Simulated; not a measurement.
# GeH$_{4}$Se: single-point calculation

- system: GeH$_{4}$Se
- method: RKS r2SCAN-D4/def2-TZVPP

The geometry comes from this level: PBE0-D4/def2-TZVP.

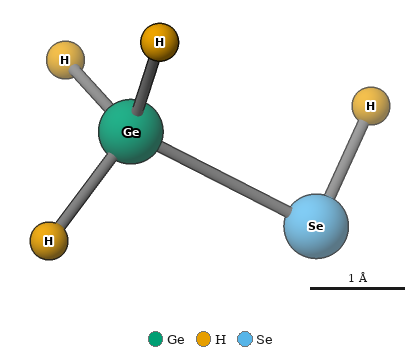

Fig. 1: The structure (ball-and-stick view, seen at a tilt). Sticks mark near contacts.

**Summary**

| quantity | value |
| --- | --- |
| outcome | converged |
| total energy | −121932.9726 eV |
| mean-field energy | −121932.9503 eV |
| dispersion energy | −0.0222 eV |
| SCF solution under orbital rotations | stable |
| hardware | 4 threads of Arm Neoverse V1, 23 GiB of memory available, shared host |
| wall time | 1.9 s (CPU time 6.1 s) |
| peak memory | 0.42 GiB |

**Input file**
```yaml
crystal:
  periodic: [false, false, false]
  atoms:
    - {symbol: Ge, position_ang: [-0.785409, 0.784694, 0.337256]}
    - {symbol: H, position_ang: [-2.077170, -0.039190, 0.395676]}
    - {symbol: H, position_ang: [-0.997949, 2.163281, 0.979641]}
    - {symbol: H, position_ang: [-0.316418, 0.950033, -1.115473]}
    - {symbol: Se, position_ang: [0.786483, -0.467371, 1.567622]}
    - {symbol: H, position_ang: [1.869334, 0.490567, 1.309546]}
basis:
  gaussian: {orbitals: def2-TZVPP}
hamiltonian: {xc: r2scan, dispersion: d4}
```

Run as:
```bash
dft run in.yaml --threads 4 --pin off --events-out ev --progress --plain --max-ram 9574MiB
```

**What the program printed**
```
Functional definition: r2SCAN
  name "r2SCAN"
  cite "Furness, Kaplan, Ning, Perdew & Sun, J. Phys. Chem. Lett. 11, 8208 (2020) doi:10.1021/acs.jpclett.0c02405"
  cite "Furness, Kaplan, Ning, Perdew & Sun, J. Phys. Chem. Lett. 11, 9248 (2020) doi:10.1021/acs.jpclett.0c03077"
  parent r2scan
  parameter k0 = 0.174
  parameter k1 = 0.065
  parameter a1 = 4.9479
  exchange = r2scan_x(k0 = k0, k1 = k1, a1 = a1)
  correlation = r2scan_c
981 factors; their error is unknown
mean field evaluation 1: about -121932.3901 eV, gradient 2.1e1 eV
mean field evaluation 2: about -121932.6547 eV, gradient 2.1e1 eV
mean field evaluation 4: about -121932.9866 eV, gradient 8.4e-1 eV
mean field evaluation 8: about -121932.9503 eV, gradient 1.5e-1 eV
mean field -121932.95030843 eV, -4480.9532747124 hartree, gradient 8.8e-5 eV, S^2 0.000000; 0 other end points of the search recorded, 0 dependent functions left out
reference -121932.95031860 eV, -4480.9532750864 hartree; 35, 35 occupied and 117, 117 virtual orbitals, 981 factors
Total energy: -121932.97255869 eV, -4480.9540923946 hartree
```
